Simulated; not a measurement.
# Si3N4 (I-43d): band gap by G0W0 on LDA, part 2 of 2

Aim: the quasiparticle gap of Si3N4 (I-43d), starting from LDA.

LDA, then G0W0 on it, plane waves, PAW. Known limits of the many-body steps: finite bands, screening cutoff and k mesh; no spin-orbit coupling in G0W0.

So far. Step 2 (Bands along the symmetry lines): Over mesh and path the gap is 3.918 eV, from k = (0.000, 0.333, 0.333) to k = (0.150, -0.150, 0.150). The least direct gap found is 4.095 eV, at k = (0.000, 0.000, 0.200). On the 6×6×6 mesh alone the same run gives 3.930 eV, so that mesh misses an edge of LDA: 3.930 − 3.918 = +0.012 eV. The pressure in this cell is -8 GPa; the cell is kept.

In doubt: masses and optical values from hybrid runs of this build are listed as unsure (in some of the runs), which bears on the screening that GW takes from such a start.

**3. The quasiparticle correction**

G0W0 replaces the xc potential by a self-energy built once from the orbitals of the start. Levels are corrected in the window of bands that the input names, at points of the mesh.

This step: G0W0 on LDA, plane waves, PAW.

input.yaml reads:

```yaml
crystal:
  lattice:
    - [-3.23735, 3.23735, 3.23735]
    - [3.23735, -3.23735, 3.23735]
    - [3.23735, 3.23735, -3.23735]
  atoms:
    - { symbol: Si, position: [0.25, 0.125, 0.875] }
    - { symbol: Si, position: [0.875, 0.25, 0.125] }
    - { symbol: Si, position: [0.75, 0.375, 0.625] }
    - { symbol: Si, position: [0.625, 0.75, 0.375] }
    - { symbol: Si, position: [0.125, 0.875, 0.25] }
    - { symbol: Si, position: [0.375, 0.625, 0.75] }
    - { symbol: "N", position: [0.5628, 0.5628, 0.5628] }
    - { symbol: "N", position: [0.4372, 0.5, 0.0] }
    - { symbol: "N", position: [0.5, 0.0, 0.9372] }
    - { symbol: "N", position: [0.0, 0.4372, 0.5] }
    - { symbol: "N", position: [0.9372, 0.5, 0.0] }
    - { symbol: "N", position: [0.0628, 0.0628, 0.0628] }
    - { symbol: "N", position: [0.0, 0.9372, 0.5] }
    - { symbol: "N", position: [0.5, 0.0, 0.4372] }
kpoints:
  mp_grid: { grid: [4, 4, 4] }
hamiltonian:
  xc: lda
scf:
  occupations: { method: fixed }
gw:
  n_empty_bands: 623
  ecut_chi: 160.0
  qp_bands: [v4, c4]
  qp_kpoints: band_edges
  screening: { model: contour_deformation }
```

The run is started by

```
$ dft run input.yaml --threads 3 --pin off --max-ram 92160MiB --backend cuda --events-out ev --progress --plain --runs-dir out --devices 1 --max-vram 13GiB
```

Numbers of over 12 decimals in the logs are rounded to 6 here.

The program printed:

```text
GPUs: using 1 of 1 available (devices: 1).
[...]
GPU FFT provider: cuFFT
GPU libraries: cuBLAS 13.8.2, cuFFT 12.4.0, cuSOLVER 12.3.4
Crystal: 14 atoms, lattice volume = 135.715 Å³
Basis set: ecut = 420 eV, 2659 PW (Γ)
Bands: 46, of which v1, the nominal top of the filled ones, is band 32 counted from 1 (31 counted from 0)
Symmetry: 24 space group operations
[...]
k-points: 8 of 64 (time reversal used)
[...]
GPU buffer pool allocated for 64000 grid points (all kernels)
[...]
SCF iter   1: F=—  HF=-6659.554731 eV  |F-HF|=—  |Δ(HF+E_count)|=         —  Δρ=1.10e-2  dr2=1.65e-1  ethr=1.77e-3  ⟨swp⟩=5.0  Hψ=1510  notcnv=0  defer=86
[...]
SCF iter   6: F=-6659.503748 eV  HF=-6659.503748 eV  |F-HF|=4.11e-10  |Δ(HF+E_count)|=   5.71e-8  Δρ=2.80e-6  dr2=9.27e-9  ethr=1.56e-10  ⟨swp⟩=11.8  Hψ=1571  notcnv=0
SCF 1 converged in 6 iterations: F = -6659.503748 eV  dr2 = 9.27e-9
[...]
NSCF: frozen V_eff on 8 k-points
the band table was solved once the SCF had ended and its energy, with any forces and stress, was formed, with the checks that follow a solve (1515 applications of the Hamiltonian). They found nothing against the state; the energy, forces and stress were not computed again (output.eigenvalues in the input reference)
[...]
G₀W₀ screening: q 1/8
[... further progress lines ...]
SCF converged after 6 iterations
Free energy (F): -6659.503748 eV
[...]
Internal energy: -6659.503748 eV  (E = F + TS)
E sigma→0 (E₀):  -6659.503748 eV
Fermi energy:    9.041826 eV
[...]
--- Band table (eV; the first three rows and the last of 8) ---
  k-point 0: bands = [... 28 lower, 8.8931, 8.8931, 8.8931, 8.9929, 13.5130, 13.5130, 13.6164, 13.6164, ... 10 higher]
  k-point 1: bands = [... 28 lower, 8.1478, 8.4885, 8.9627, 8.9731, 13.1138, 13.2519, 14.0578, 14.4502, ... 10 higher]
  k-point 2: bands = [... 28 lower, 7.7580, 7.7580, 9.0418, 9.0418, 13.8603, 13.8603, 14.8968, 14.8968, ... 10 higher]
  k-point 7: bands = [... 28 lower, 7.1239, 7.1239, 7.8367, 7.8367, 14.2965, 14.2965, 14.2965, 14.2965, ... 10 higher]
--- G₀W₀: contour deformation, 6 samples at zero and on the imaginary axis and 2 off it, 64 q-points, 623 empty bands' worth ---
  eigenvalues of the whole cell's RPA ε∞ on this k-mesh (on a slab, of 1 + 4πα/V) = 4.5323, 4.5323, 4.5323; static W/v taken at q = 0 is 0.220638
  bands read: the sum over 655 bands ends inside a degenerate multiplet in 5 slots, whose members it reads at an even weight; the widest, k=7: bands 653 to 658 (counted from 1) at 3/6 each
  gw.qp_kpoints: band_edges: 8 of 8 stored k-points solved, in 1 pass; an edge of the gap read off the rows below is read off those points alone
    ik  band        ε_KS         Σx   Σc(E_QP)       V_xc       Z   E_QP_lin       E_QP  E_QP is
     0    29      8.8931   -21.6220     3.0894   -17.7865  0.7848     8.1423     8.1470  root
     0    30      8.8931   -21.6220     3.0894   -17.7865  0.7848     8.1423     8.1470  root
     0    31      8.8931   -21.6220     3.0894   -17.7865  0.7848     8.1423     8.1470  root
     0    32      8.9929   -21.7001     3.1714   -17.7628  0.7845     8.2221     8.2271  root
     0    33     13.5130    -6.8946    -4.5260   -12.3737  0.8299    14.4724    14.4662  root
     0    34     13.5130    -6.8946    -4.5260   -12.3737  0.8299    14.4724    14.4662  root
     0    35     13.6164    -8.8396    -4.5321   -14.3851  0.8211    14.6369    14.6299  root
     0    36     13.6164    -8.8396    -4.5321   -14.3851  0.8211    14.6369    14.6299  root
     1    29      8.1478   -21.2201     3.2069   -17.1982  0.7821     7.3266     7.3328  root
     1    30      8.4885   -21.2739     3.1438   -17.3412  0.7848     7.6942     7.6997  root
     1    31      8.9627   -21.6811     3.0947   -17.8432  0.7849     8.2149     8.2195  root
     1    32      8.9731   -21.7144     3.1237   -17.8408  0.7846     8.2185     8.2232  root
     1    33     13.1138    -7.5696    -4.4820   -12.9931  0.8292    14.0610    14.0553  root
     1    34     13.2519    -7.1763    -4.4718   -12.5814  0.8300    14.1909    14.1852  root
     1    35     14.0578    -8.5173    -4.6714   -14.2242  0.8213    15.1009    15.0932  root
     1    36     14.4502    -8.7348    -4.7133   -14.5222  0.8173    15.5330    15.5243  root
     2    29      7.7580   -21.1501     3.2123   -17.1083  0.7835     6.9220     6.9285  root
     2    30      7.7580   -21.1501     3.2123   -17.1083  0.7835     6.9220     6.9285  root
     2    31      9.0418   -21.8039     3.1208   -17.9399  0.7847     8.2940     8.2986  root
     2    32      9.0418   -21.8039     3.1208   -17.9399  0.7847     8.2940     8.2986  root
     2    33     13.8603    -7.3798    -4.5740   -12.9274  0.8251    14.8406    14.8339  root
     2    34     13.8603    -7.3798    -4.5740   -12.9274  0.8251    14.8406    14.8339  root
     2    35     14.8968    -8.9986    -4.8668   -14.9516  0.8149    15.9924    15.9831  root
     2    36     14.8968    -8.9986    -4.8668   -14.9516  0.8149    15.9924    15.9831  root
     3    29      7.5776   -21.0410     3.2672   -16.9263  0.7819     6.7230     6.7301  root
     3    30      8.3372   -21.2263     3.1758   -17.2482  0.7840     7.5291     7.5349  root
     3    31      8.5980   -21.4629     3.1494   -17.5362  0.7842     7.8154     7.8207  root
     3    32      9.0400   -21.7939     3.1185   -17.9324  0.7848     8.2924     8.2970  root
     3    33     13.6897    -7.1328    -4.5660   -12.6581  0.8278    14.6554    14.6490  root
     3    34     13.8069    -7.5629    -4.6091   -13.1519  0.8250    14.7937    14.7869  root
     3    35     14.9522    -8.5005    -4.8608   -14.4664  0.8167    16.0669    16.0572  root
     3    36     15.1959    -8.7037    -4.8810   -14.6864  0.8127    16.3079    16.2976  root
     4    29      8.4958   -21.3786     3.1662   -17.4238  0.7841     7.7017     7.7073  root
     4    30      8.4958   -21.3786     3.1662   -17.4238  0.7841     7.7017     7.7073  root
     4    31      8.4958   -21.3786     3.1662   -17.4238  0.7841     7.7017     7.7073  root
     4    32      8.4958   -21.3786     3.1662   -17.4238  0.7841     7.7017     7.7073  root
     4    33     14.6517    -7.1119    -4.7781   -12.9089  0.8199    15.6791    15.6706  root
     4    34     14.6517    -7.1119    -4.7781   -12.9089  0.8199    15.6791    15.6706  root
     4    35     15.5097    -7.9057    -4.9743   -13.9948  0.8191    16.6351    16.6245  root
     4    36     15.5097    -7.9057    -4.9743   -13.9948  0.8191    16.6351    16.6245  root
[...]
6    33     13.6593    -7.0217    -4.5713   -12.5371  0.8283    14.6096    14.6034  root
     6    34     13.6593    -7.0217    -4.5713   -12.5371  0.8283    14.6096    14.6034  root
     6    35     14.8499    -7.7330    -4.8017   -13.5655  0.8180    15.8893    15.8807  root
     6    36     14.8499    -7.7330    -4.8017   -13.5655  0.8180    15.8893    15.8807  root
     7    29      7.1239   -20.9833     3.4170   -16.6816  0.7781     6.2305     6.2392  root
     7    30      7.1239   -20.9833     3.4170   -16.6816  0.7781     6.2305     6.2392  root
     7    31      7.8367   -21.1205     3.3708   -16.8913  0.7792     6.9708     6.9783  root
     7    32      7.8367   -21.1205     3.3708   -16.8913  0.7792     6.9708     6.9783  root
     7    33     14.2965    -6.8548    -4.7311   -12.5598  0.8257    15.2775    15.2704  root
     7    34     14.2965    -6.8548    -4.7311   -12.5598  0.8257    15.2775    15.2704  root
     7    35     14.2965    -6.8548    -4.7311   -12.5598  0.8257    15.2775    15.2704  root
     7    36     14.2965    -6.8548    -4.7311   -12.5598  0.8257    15.2775    15.2704  root
```

The job ended after 41 s (1 × NVIDIA H100 80GB HBM3 (shared by 6 runs) with 3 threads of AMD EPYC 7R13 (Zen 3), shared host; peak memory 2 GiB).

Numbers from this step:

- bands summed: 655
- RPA ε∞ on this mesh (eigenvalues): 4.532, 4.532, 4.532
- plane waves in the screening matrix: 627
- q-points in the mesh: 64
- G0W0 gap over the corrected points: 5.598 eV
- k of the valence top: 0, 0, -0.5
- k of the conduction bottom: 0.25, 0.25, -0.25
- starting gap on the mesh: 3.949 eV
- Z at the valence top: 0.7847
- Z at the conduction bottom: 0.8332
- least direct G0W0 gap over the corrected points: 5.832 eV

Over all 8 irreducible mesh points the G0W0 gap is 5.598 eV, from k = (0.000, 0.000, -0.500) to k = (0.250, 0.250, -0.250). The LDA gap of this run on the mesh is 3.949 eV. The two states that bound the G0W0 gap lie that far apart at the start, so the correction of the gap is 5.598 − 3.949 = +1.649 eV. The start of this run differs from the step before in mesh (6×6×6 and 4×4×4).

Labels follow the order of the start: v1 is the top filled band, c1 the lowest empty one; levels that stay degenerate share a row, the window can cut a multiplet, doubted levels are not marked in this list, bands outside the window were not corrected, and the list may be a part of the corrected levels. The levels before and after the correction (eV, zero at the valence-band top of each column):

```tsv
	conduction bottom	valence top
Kohn-Sham	3.95	0.00
G0W0	5.60	0.00
```

```tsv
	level	occupation	energy (eV)
Kohn-Sham	(0 0 -0.5) v3	2	-1.284
Kohn-Sham	(0 0 -0.5) v2-v1	2	0.000
Kohn-Sham	(0 0 -0.5) c1-c2	0	4.819
Kohn-Sham	(0 0 -0.5) c3	0	5.855
Kohn-Sham	(0.25 0.25 -0.25) v3	2	-0.839
Kohn-Sham	(0.25 0.25 -0.25) v2-v1	2	-0.410
Kohn-Sham	(0.25 0.25 -0.25) c1	0	3.949
Kohn-Sham	(0.25 0.25 -0.25) c2	0	4.219
Kohn-Sham	(0.25 0.25 -0.25) c3	0	5.583
G0W0	(0 0 -0.5) v3	2	-1.370
G0W0	(0 0 -0.5) v2-v1	2	0.000
G0W0	(0 0 -0.5) c1-c2	0	6.535
G0W0	(0 0 -0.5) c3	0	7.684
G0W0	(0.25 0.25 -0.25) v3	2	-0.911
G0W0	(0.25 0.25 -0.25) v2-v1	2	-0.438
G0W0	(0.25 0.25 -0.25) c1	0	5.598
G0W0	(0.25 0.25 -0.25) c2	0	5.905
G0W0	(0.25 0.25 -0.25) c3	0	7.391
```

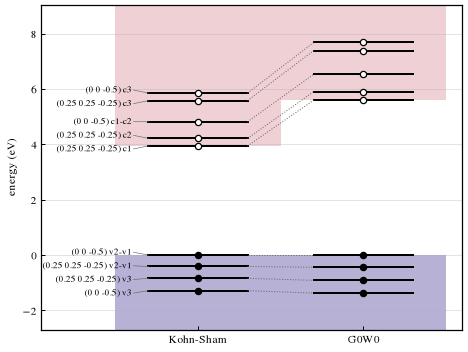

Levels before and after the correction. Shaded: valence and conduction bands. Filled marks are occupied levels, open marks empty ones.

The parts of the quasiparticle energy for the two states that bound the G0W0 gap, in eV on the run's own scale (QP = start + Σx + Σc − Vxc, with Σc at the quasiparticle energy):

```tsv
edge	k	band	start	Σx	Σc	Vxc	Z	QP
valence top	(0.000, 0.000, -0.500)	31	9.042	−21.804	3.121	−17.940	0.785	8.299
conduction bottom	(0.250, 0.250, -0.250)	33	12.990	−6.771	−4.453	−12.131	0.833	13.896
```

**4. Side by side**

Each gap is the least one over the points named; times are wall times on shared hosts, not benchmarks. A G0W0 time includes the run's own self-consistent start. Rows marked * are further runs, not shown as steps, whose inputs differ from the G0W0 step on the same start in the columns given; solver thresholds can differ too.

```tsv
level	mesh	files, cutoff	bands summed, screening	points	gap (eV)	valence top	conduction bottom	least direct gap (eV)	time
LDA	6×6×6	soft_2 PAW, 420 eV	-	mesh and path	3.918	(0.000, 0.333, 0.333)	(0.150, -0.150, 0.150)	4.095	13 s
G0W0@LDA*	4×4×4	soft_2 PAW, 420 eV	134, 48 eV	all 8 irreducible mesh points	5.299	(0.000, 0.000, -0.500)	(0.250, 0.250, -0.250)	5.551	13 s
G0W0@LDA*	4×4×4	soft_2 PAW, 420 eV	321, 96 eV	all 8 irreducible mesh points	5.416	(0.000, 0.000, -0.500)	(0.250, 0.250, -0.250)	5.674	22 s
G0W0@LDA	4×4×4	soft_2 PAW, 420 eV	655, 160 eV	all 8 irreducible mesh points	5.598	(0.000, 0.000, -0.500)	(0.250, 0.250, -0.250)	5.832	41 s
G0W0@LDA*	2×2×2	soft_2 PAW, 420 eV	321, 96 eV	all 3 irreducible mesh points	5.980	(0.000, 0.000, -0.500)	Γ	6.063	9.3 s
G0W0@LDA*	4×4×4	soft_2 PAW, 420 eV	321, 96 eV, plasmon pole	all 8 irreducible mesh points	5.391	(0.000, 0.000, -0.500)	(0.250, 0.250, -0.250)	5.652	29 s
```

**5. Summary of results**

```
LDA gap over mesh and path                      : 3.918 eV, from k = (0.000, 0.333, 0.333) to k = (0.150, -0.150, 0.150)
G0W0@LDA gap over all 8 irreducible mesh points : 5.598 eV, from k = (0.000, 0.000, -0.500) to k = (0.250, 0.250, -0.250)
GW settings                                     : 4×4×4 mesh, 623 empty bands, screening to 160 eV
known limits                                    : finite bands, screening cutoff and k mesh; no spin-orbit coupling in G0W0
```

Over all 8 irreducible mesh points the G0W0 gap is 5.598 eV, from k = (0.000, 0.000, -0.500) to k = (0.250, 0.250, -0.250). The LDA gap of this run on the mesh is 3.949 eV. The two states that bound the G0W0 gap lie that far apart at the start, so the correction of the gap is 5.598 − 3.949 = +1.649 eV. The valence state moves by 8.299 − 9.042 = −0.743 eV and the conduction state by 13.896 − 12.990 = +0.906 eV, on the run's own scale; with 134 bands the edge states move by +0.049 and +1.399 eV, so the split between the edges depends on the bands and cutoff. Over mesh and path, LDA puts the valence top at k = (0.000, 0.333, 0.333) and conduction bottom at k = (0.150, -0.150, 0.150), where no G0W0 correction was computed. The G0W0 gap over the whole zone is therefore not known from this run; at its settings it can only be equal to or under the 5.598 eV found, and no correction is carried over from another point. For the start itself the gap is 3.918 eV over mesh and path and 3.949 eV on the mesh of the G0W0 run, in runs that differ in mesh (6×6×6 and 4×4×4). From 134 bands and 48 eV to 655 bands and 160 eV the gap moves by 5.598 − 5.299 = +0.299 eV (rung by rung 5.299, 5.416, 5.598 eV); bands and screening cutoff rise together, so their parts are not told apart. A line in one over the bands through the two highest rungs gives 5.598 + (5.598 − 5.416) × 321 / (655 − 321) = 5.773 eV, and through the pair below 5.416 + (5.416 − 5.299) × 134 / (321 − 134) = 5.500 eV. The two differ by 0.273 eV, not under the 0.030 eV asked, so the law does not hold well over these rungs and the limit is not known. With the 2×2×2 mesh in place of the 4×4×4 mesh and all else as in the G0W0@LDA row with 321 bands, the gap differs by 5.980 − 5.416 = +0.564 eV, and that of the start by 4.461 − 3.949 = +0.512 eV; an edge lies at another k point, so this need not be the shift of one pair of states. With the plasmon pole model in place of the contour deformation model and all else as in the G0W0@LDA row with 321 bands, the gap differs by 5.391 − 5.416 = −0.025 eV. G0W0 on other starts in this series, not shown as steps and not all at these settings: 6.005 eV on HSE06 (4×4×4, soft_2 PAW, 321 bands, 96 eV) and 6.202 eV on PBE0 (4×4×4, soft_2 PAW, 321 bands, 96 eV). The G0W0 runs are scalar-relativistic. G0W0@LDA runs of this series with other atomic data on the same mesh, not shown as steps, give 5.415 eV (hard PAW, 870 eV, 321 bands, screening to 96 eV; the table's row with the same empty bands and screening cutoff has 5.416 eV); where bands and cutoffs differ too, the part of the files is not isolated.

[Paths, hosts, dates, memory and timing lines, banners, echoed tables and standing remarks are left out of the program output.]

[Logs are printed without paths, hosts, clocks, repeated set-up lines and the standing remarks that a program may print on its own settings, such as how far it seeks lower states.]

[Runs of the session that timed out or met a known fault of the program may be left out.]

[Cells called generated may have been cut or substituted from an entry of the Crystallography Open Database or the Materials Project.]

[Hosts, paths, dates, database ids (printed as entryN), source tags and the programs' standing remarks are cut or masked in the printed files.]

[Where an RPA ε∞ is given, it is that of the G0W0 mesh and is not shown converged in it. Names of k-points follow the symmetry that the program found, which can be lower than the space group named. Band edges on a path are those of the sampled points; other points can move an edge, and change direct to indirect where valleys lie close.]

[Hybrid gaps are those of their k-mesh and are not shown converged in it.]
